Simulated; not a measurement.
## GeSiH$_{8}$S: nudged elastic band

The run: nudged elastic band of GeSiH$_{8}$S. Method and program: RKS PBE0-D4/def2-SVP.

Figures and captions count atoms from 1; the log counts them from 0 in places.

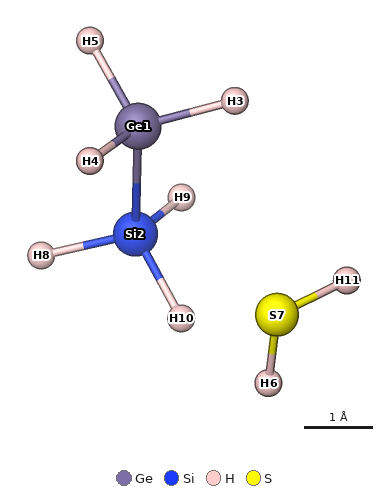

**Figure 1.** The input geometry (ball-and-stick view, seen at a tilt; atoms are numbered from 1 in the order of the input). Sticks mark near contacts. Bond lengths as drawn: Ge–H 1.54 Å, Ge–Si 2.38 Å, H–S 1.34 Å and H–Si 1.49 Å.

### The input
```yaml
crystal:
  periodic: [false, false, false]
  atoms:
    - {symbol: Ge, position_ang: [-1.530423, 0.245372, -0.046417]}
    - {symbol: Si, position_ang: [-0.066708, -1.519686, 0.583131]}
    - {symbol: H, position_ang: [-1.226212, 0.733508, -1.471749]}
    - {symbol: H, position_ang: [-1.427988, 1.431843, 0.922239]}
    - {symbol: H, position_ang: [-2.980827, -0.274930, -0.023434]}
    - {symbol: H, position_ang: [2.737307, 1.315098, 0.034151]}
    - {symbol: S, position_ang: [1.862790, 2.194623, -0.476399]}
    - {symbol: H, position_ang: [-0.407614, -1.999165, 1.949249]}
    - {symbol: H, position_ang: [-0.209856, -2.657323, -0.364896]}
    - {symbol: H, position_ang: [1.352840, -1.079243, 0.577513]}
    - {symbol: H, position_ang: [1.896692, 1.610002, -1.683289]}
basis:
  gaussian: {orbitals: def2-SVP}
hamiltonian: {xc: pbe0, dispersion: d4}
neb:
  images: 5
  climbing: true
  max_iterations: 40
  initial_path: idpp
  final_atoms:
    - {symbol: Ge, position_ang: [-1.230975, 1.606545, -0.532805]}
    - {symbol: Si, position_ang: [0.851216, -1.969346, 0.859849]}
    - {symbol: H, position_ang: [-1.972166, 1.862420, -1.854020]}
    - {symbol: H, position_ang: [-1.871513, 2.399605, 0.611477]}
    - {symbol: H, position_ang: [-1.240173, 0.102148, -0.217731]}
    - {symbol: H, position_ang: [1.594562, -0.705510, 0.631961]}
    - {symbol: S, position_ang: [0.857766, 2.358260, -0.653167]}
    - {symbol: H, position_ang: [-0.223090, -1.743021, 1.859764]}
    - {symbol: H, position_ang: [0.243844, -2.424677, -0.417434]}
    - {symbol: H, position_ang: [1.778944, -3.015442, 1.360708]}
    - {symbol: H, position_ang: [1.211585, 1.529119, -1.648503]}
```

Launched with:
```bash
dft run in.yaml --threads 4 --pin off --events-out ev --progress --plain --max-ram 9574MiB
```

### Output
```
Functional definition: PBE0
  name "PBE0"
  cite "Adamo & Barone, J. Chem. Phys. 110, 6158 (1999) doi:10.1063/1.478522"
  cite "Perdew, Burke & Ernzerhof, Phys. Rev. Lett. 77, 3865 (1996) doi:10.1103/PhysRevLett.77.3865"
  parent pbe
  parameter a = 0.25
  parameter kappa = 0.804
  parameter beta = 0.06672455060314922
  exchange = (1 - a)*pbe_x(kappa = kappa, mu = beta*pi^2/3) + a*exact_x
  correlation = pbe_c(beta = beta)
1137 factors; integrals over basis functions are off by at most 3.4e-4 eV
mean field evaluation 1: about -75333.2237 eV, gradient 1.6e1 eV
mean field evaluation 2: about -75333.5182 eV, gradient 1.3e1 eV
mean field evaluation 4: about -75333.7448 eV, gradient 5.0e-1 eV
mean field evaluation 8: about -75333.7444 eV, gradient 1.3e-2 eV
mean field -75333.74440649 eV, -2768.4640438927 hartree, gradient 1.0e-5 eV, S^2 0.000000; 0 other end points of the search recorded, 0 dependent functions left out
the calculation of the forces begins
reference -75333.74443742 eV, -2768.4640450292 hartree; 35, 35 occupied and 73, 73 virtual orbitals, 1137 factors
1137 factors; integrals over basis functions are off by at most 8.4e-4 eV
mean field evaluation 16: about -75333.5785 eV, gradient 1.6e1 eV
mean field -75333.93909751 eV, -2768.4711986556 hartree, gradient 2.9e-5 eV, S^2 0.000000; 0 other end points of the search recorded, 0 dependent functions left out
[... from here on the field's lines of each further geometry are left out, up to the last ...]
WARN: NEB end point (image 0): max|allowed force component| = 2.177e-1 eV/Å (the criterion of neb.relax_end_points is 1.000e-2). That is over neb.f_tol: it is no minimum, so the barrier can be far off. Relax it first
WARN: NEB end point (image 6): max|allowed force component| = 1.634e-1 eV/Å (the criterion of neb.relax_end_points is 1.000e-2). That is over neb.f_tol: it is no minimum, so the barrier can be far off. Relax it first
NEB iter   1: max|band force component| = 2.788e0 eV/Å  barrier→ = 5.6033 eV  barrier← = 5.7898 eV  Δτ_max = 0.2000 Å  (176 SCF iters)
NEB iter   2: max|band force component| = 2.858e0 eV/Å  barrier→ = 4.6072 eV  barrier← = 4.7937 eV  Δτ_max = 0.2000 Å  (148 SCF iters)
NEB iter   3: max|band force component| = 2.871e0 eV/Å  barrier→ = 3.8922 eV  barrier← = 4.0787 eV  Δτ_max = 0.1027 Å  (136 SCF iters)
NEB iter   4: max|band force component| = 2.765e0 eV/Å  barrier→ = 3.3732 eV  barrier← = 3.5597 eV  Δτ_max = 0.2000 Å  (136 SCF iters)
NEB iter   5: max|band force component| = 2.198e0 eV/Å  barrier→ = 2.7287 eV  barrier← = 2.9152 eV  Δτ_max = 0.2000 Å  (133 SCF iters)
NEB iter   6: max|band force component| = 5.659e0 eV/Å  barrier→ = 2.6705 eV  barrier← = 2.8570 eV  Δτ_max = 0.1022 Å  (135 SCF iters)
NEB iter   7: max|band force component| = 1.313e0 eV/Å  barrier→ = 2.0039 eV  barrier← = 2.1904 eV  CI = image 3  Δτ_max = 0.1999 Å  (126 SCF iters)
NEB iter   8: max|band force component| = 9.303e-1 eV/Å  barrier→ = 2.2425 eV  barrier← = 2.4290 eV  CI = image 3  Δτ_max = 0.2000 Å  (129 SCF iters)
NEB iter   9: max|band force component| = 9.096e-1 eV/Å  barrier→ = 2.4310 eV  barrier← = 2.6175 eV  CI = image 3  Δτ_max = 0.2000 Å  (124 SCF iters)
NEB iter  10: max|band force component| = 1.288e0 eV/Å  barrier→ = 2.6157 eV  barrier← = 2.8022 eV  CI = image 3  Δτ_max = 0.1007 Å  (124 SCF iters)
NEB iter  11: max|band force component| = 8.365e-1 eV/Å  barrier→ = 2.5294 eV  barrier← = 2.7159 eV  CI = image 3  Δτ_max = 0.1964 Å  (125 SCF iters)
NEB iter  12: max|band force component| = 3.881e-1 eV/Å  barrier→ = 2.4481 eV  barrier← = 2.6346 eV  CI = image 3  Δτ_max = 0.2000 Å  (123 SCF iters)
NEB iter  13: max|band force component| = 4.886e-1 eV/Å  barrier→ = 2.4209 eV  barrier← = 2.6074 eV  CI = image 3  Δτ_max = 0.0420 Å  (124 SCF iters)
NEB iter  14: max|band force component| = 1.463e-1 eV/Å  barrier→ = 2.4018 eV  barrier← = 2.5883 eV  CI = image 3  Δτ_max = 0.0557 Å  (124 SCF iters)
NEB iter  15: max|band force component| = 9.665e-2 eV/Å  barrier→ = 2.3973 eV  barrier← = 2.5838 eV  CI = image 3  Δτ_max = 0.0677 Å  (119 SCF iters)
NEB iter  16: max|band force component| = 1.635e-1 eV/Å  barrier→ = 2.3970 eV  barrier← = 2.5835 eV  CI = image 3  Δτ_max = 0.0334 Å  (123 SCF iters)
NEB iter  17: max|band force component| = 5.011e-2 eV/Å  barrier→ = 2.3919 eV  barrier← = 2.5784 eV  CI = image 3  Δτ_max = 0.0310 Å  (123 SCF iters)
NEB iter  18: max|band force component| = 2.560e-2 eV/Å  barrier→ = 2.3916 eV  barrier← = 2.5781 eV  CI = image 3  Δτ_max = 0.0200 Å  (117 SCF iters)
the calculation of the forces begins
reference -75333.59001007 eV, -2768.4583699287 hartree; 35, 35 occupied and 73, 73 virtual orbitals, 1137 factors
these checks for a lower state are left out or cut short: stability, starts, cluster_reference, orbital_swaps, neighbouring_geometries, increment
1137 factors; integrals over basis functions are off by at most 8.1e-4 eV
mean field -75333.85490197 eV, -2768.4681045266 hartree, gradient 1.9e-6 eV, S^2 0.000000; 0 other end points of the search recorded, 0 dependent functions left out
the calculation of the forces begins
reference -75333.85493193 eV, -2768.4681056275 hartree; 35, 35 occupied and 73, 73 virtual orbitals, 1137 factors
NEB iter  19: max|band force component| = 3.063e-2 eV/Å  barrier→ = 2.3911 eV  barrier← = 2.5776 eV  CI = image 3  CI's point: of a kind that is not told: the force calls were inconclusive, a negative curvature could not be distinguished from the path's own, the only one lies far off the path, or fixed occupations may fill a level only in part  Δτ_max = 0.0000 Å  (829 SCF iters)
```

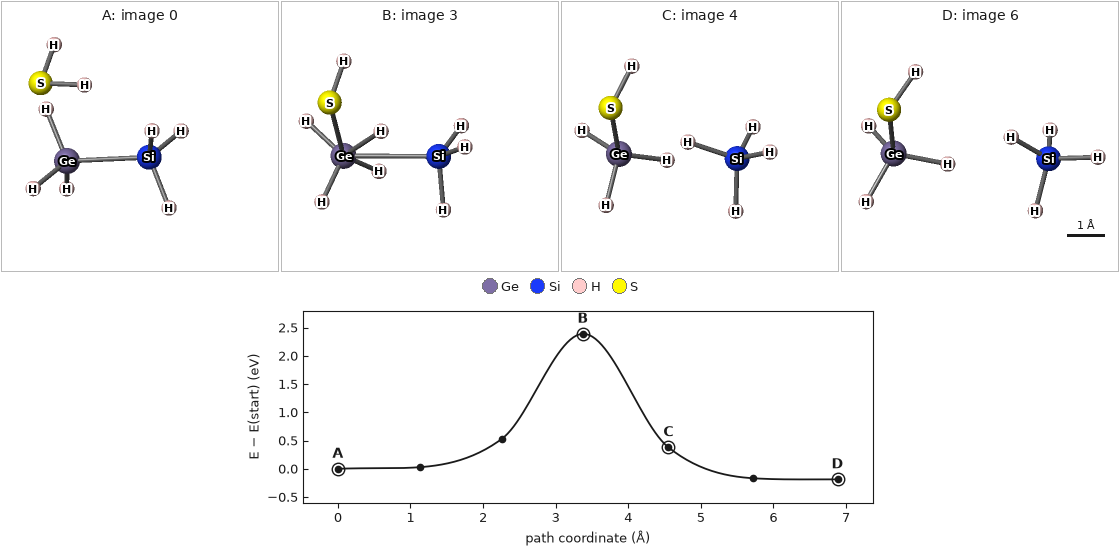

**Figure 2.** Images of the last band (counted from 0; ball-and-stick, seen at a tilt) above the energy along the path; the line is a cubic interpolation that uses the forces. The highest image is number 3, 2.391 eV above the start and 2.578 eV above the end (the climbing image); the end lies 0.187 eV below the start. The path is 6.88 Å long. The band converged in 19 iterations. The end points carry forces over 0.1 eV/Å, so they aren't fully relaxed minima and the barriers are approximate.

```
Total energy: -75331.53219442 eV, -2768.3827465984 hartree
Atom 0 at    -1.043447     0.784194    -0.198717 Å, force    -0.013214    -0.002188     0.010822 eV/Å
Atom 1 at     0.472429    -1.338957     0.655746 Å, force    -0.020759    -0.013413    -0.006896 eV/Å
Atom 2 at    -1.472500     1.487247    -1.500945 Å, force     0.008976    -0.008746    -0.001580 eV/Å
Atom 3 at    -1.236544     1.580344     1.093967 Å, force    -0.002260     0.004907    -0.003374 eV/Å
Atom 4 at    -1.933625    -0.503346    -0.164255 Å, force    -0.001282    -0.006943     0.008230 eV/Å
Atom 5 at     0.843864     0.324595     0.043282 Å, force     0.012379     0.032249    -0.010358 eV/Å
Atom 6 at     1.357569     1.846173    -0.597926 Å, force     0.008314    -0.005696     0.012153 eV/Å
Atom 7 at    -0.453537    -1.549633     1.810574 Å, force     0.002832    -0.000179     0.000917 eV/Å
Atom 8 at     0.137737    -2.294887    -0.443567 Å, force     0.002841    -0.004848     0.002019 eV/Å
Atom 9 at     1.881736    -1.579990     1.106513 Å, force    -0.001861     0.004988    -0.006937 eV/Å
Atom 10 at     1.446319     1.244358    -1.804573 Å, force     0.004033    -0.000131    -0.004997 eV/Å
Dipole moment:    -0.245906    -0.185747    -0.083972 e Å
```

### The last band as extended XYZ (Å, eV, eV/Å)
```
11
Properties=species:S:1:pos:R:3:forces:R:3 image=0 energy=-75333.92325
Ge   -1.5304    0.2454   -0.0464    0.0177   0.0400  -0.0043
Si   -0.0667   -1.5197    0.5831   -0.0767   0.0863  -0.0293
H    -1.2262    0.7335   -1.4717    0.0105   0.0033  -0.0393
H    -1.4280    1.4318    0.9222    0.0034   0.0215   0.0281
H    -2.9808   -0.2749   -0.0234   -0.0348  -0.0244   0.0028
H     2.7373    1.3151    0.0342    0.1387  -0.1467   0.0814
S     1.8628    2.1946   -0.4764   -0.1621   0.2177   0.1148
H    -0.4076   -1.9992    1.9492   -0.0324  -0.0483   0.1366
H    -0.2099   -2.6573   -0.3649   -0.0133  -0.1150  -0.0955
H     1.3528   -1.0792    0.5775    0.1446   0.0605  -0.0067
H     1.8967    1.6100   -1.6833    0.0044  -0.0947  -0.1886
11
Properties=species:S:1:pos:R:3:forces:R:3 image=1 energy=-75333.89400
Ge   -1.3953    0.3430   -0.0142   -0.0277  -0.0195   0.0108
Si    0.0650   -1.4406    0.5990   -0.0244  -0.0127   0.0060
H    -1.1052    0.9127   -1.4105    0.0066  -0.0325  -0.0080
H    -1.3486    1.4722    1.0271   -0.0019   0.0019  -0.0058
H    -2.8144   -0.2618   -0.0277   -0.0343   0.0198   0.0103
H     1.9143    0.9558    0.0516    0.0626   0.0144   0.0050
S     1.8909    2.1080   -0.6503    0.0159   0.0211  -0.0084
H    -0.4358   -2.0356    1.8752    0.0099  -0.0286   0.0034
H     0.0671   -2.4936   -0.4620   -0.0001  -0.0068  -0.0016
H     1.4819   -1.0090    0.8210   -0.0195   0.0284  -0.0122
H     1.6800    1.4491   -1.8090    0.0129   0.0143   0.0005
11
Properties=species:S:1:pos:R:3:forces:R:3 image=2 energy=-75333.39388
Ge   -1.1839    0.4925   -0.0684   -0.1247  -0.2811   0.1224
Si    0.2493   -1.3530    0.5928   -0.2042   0.0005  -0.0412
H    -1.2015    1.2499   -1.4105    0.2304  -0.2426   0.0708
H    -1.2857    1.5072    1.0840   -0.0407  -0.0611  -0.0170
H    -2.4014   -0.4469   -0.0877   -0.4229   0.0466   0.0927
H     1.2702    0.7579   -0.0100    0.3784   0.3873  -0.0586
S     1.7235    1.8906   -0.6129    0.3105   0.0439  -0.0320
H    -0.4909   -1.7335    1.8324   -0.0071  -0.1627   0.0326
H     0.0985   -2.4043   -0.4544   -0.0248  -0.0892  -0.0028
H     1.7068   -1.2880    0.9568   -0.1433   0.2735  -0.1334
H     1.5150    1.3277   -1.8220    0.0483   0.0849  -0.0336
11
Properties=species:S:1:pos:R:3:forces:R:3 image=3 energy=-75331.53217
Ge   -1.0434    0.7842   -0.1987   -0.0132  -0.0022   0.0108
Si    0.4724   -1.3390    0.6557   -0.0208  -0.0134  -0.0069
H    -1.4725    1.4872   -1.5009    0.0090  -0.0087  -0.0016
H    -1.2365    1.5803    1.0940   -0.0023   0.0049  -0.0034
H    -1.9336   -0.5033   -0.1643   -0.0013  -0.0069   0.0082
H     0.8439    0.3246    0.0433    0.0124   0.0322  -0.0104
S     1.3576    1.8462   -0.5979    0.0083  -0.0057   0.0122
H    -0.4535   -1.5496    1.8106    0.0028  -0.0002   0.0009
H     0.1377   -2.2949   -0.4436    0.0028  -0.0048   0.0020
H     1.8817   -1.5800    1.1065   -0.0019   0.0050  -0.0069
H     1.4463    1.2444   -1.8046    0.0040  -0.0001  -0.0050
11
Properties=species:S:1:pos:R:3:forces:R:3 image=4 energy=-75333.54172
Ge   -1.0883    1.1356   -0.3752   -0.0015   0.3568  -0.1696
Si    0.6942   -1.4907    0.7656    0.1695  -0.1459   0.0957
H    -1.9054    1.7120   -1.5248   -0.3582   0.2326  -0.0405
H    -1.3726    1.6965    1.0249   -0.1075   0.1367  -0.0748
H    -1.4642   -0.3724   -0.3214    0.4233   0.1701  -0.1558
H     0.9065   -0.0837    0.3206    0.0716  -0.4201   0.2745
S     0.9942    1.9753   -0.7530   -0.3164   0.0774  -0.1221
H    -0.3402   -1.5690    1.8428    0.0615  -0.0245   0.0129
H     0.2516   -2.3277   -0.3934    0.0661  -0.0246   0.0423
H     2.0282   -1.9137    1.2587    0.0939  -0.3541   0.1569
H     1.2960    1.2379   -1.8447   -0.1022  -0.0044  -0.0196
11
Properties=species:S:1:pos:R:3:forces:R:3 image=5 energy=-75334.08971
Ge   -1.2288    1.3788   -0.4908   -0.0038   0.0215  -0.0065
Si    0.8798   -1.7163    0.8900    0.0153  -0.0190   0.0114
H    -2.2141    1.9188   -1.5396   -0.0298   0.0189  -0.0061
H    -1.5918    1.8757    0.9148   -0.0187   0.0202  -0.0095
H    -1.2375   -0.1604   -0.5300    0.0208   0.0182  -0.0166
H     1.2866   -0.3290    0.5245    0.0343  -0.0242   0.0189
S     0.8247    2.1750   -0.8575   -0.0166   0.0177  -0.0151
H    -0.2287   -1.6697    1.8907    0.0079  -0.0068   0.0036
H     0.4020   -2.4348   -0.3304    0.0125  -0.0101   0.0068
H     2.0495   -2.4395    1.4686   -0.0009  -0.0487   0.0213
H     1.0582    1.4014   -1.9403   -0.0210   0.0122  -0.0082
11
Properties=species:S:1:pos:R:3:forces:R:3 image=6 energy=-75334.10975
Ge   -1.3829    1.4982   -0.4723   -0.0424  -0.0231  -0.0019
Si    1.0593   -1.8733    0.8430   -0.0007   0.0045   0.0018
H    -2.2514    1.6533   -1.7301   -0.0354   0.0013  -0.0269
H    -1.9770    2.2887    0.6985   -0.0145   0.0170   0.0229
H    -1.2584    0.0096   -0.1102   -0.0075  -0.0403   0.0158
H     1.6890   -0.5716    0.5103    0.0611   0.1471  -0.0408
S     0.6293    2.3846   -0.8009    0.0488   0.1634   0.1605
H     0.0618   -1.6827    1.9264   -0.1025   0.0181   0.1110
H     0.3780   -2.4166   -0.3604   -0.0697  -0.0572  -0.1241
H     2.0985   -2.8346    1.2926    0.1073  -0.0972   0.0446
H     0.9538    1.5444   -1.7969    0.0555  -0.1337  -0.1629
```

### Key numbers

| quantity | value |
| --- | --- |
| outcome | converged |
| highest image above the start | 2.391 eV |
| highest image above the end | 2.578 eV |
| dipole moment (one image of the band) | 1.53 D |
| hardware | 4 threads of Arm Neoverse V1, 23 GiB of memory available, shared host |
| wall time | 3.3 min (CPU time 12 min) |
| peak memory | 0.54 GiB |
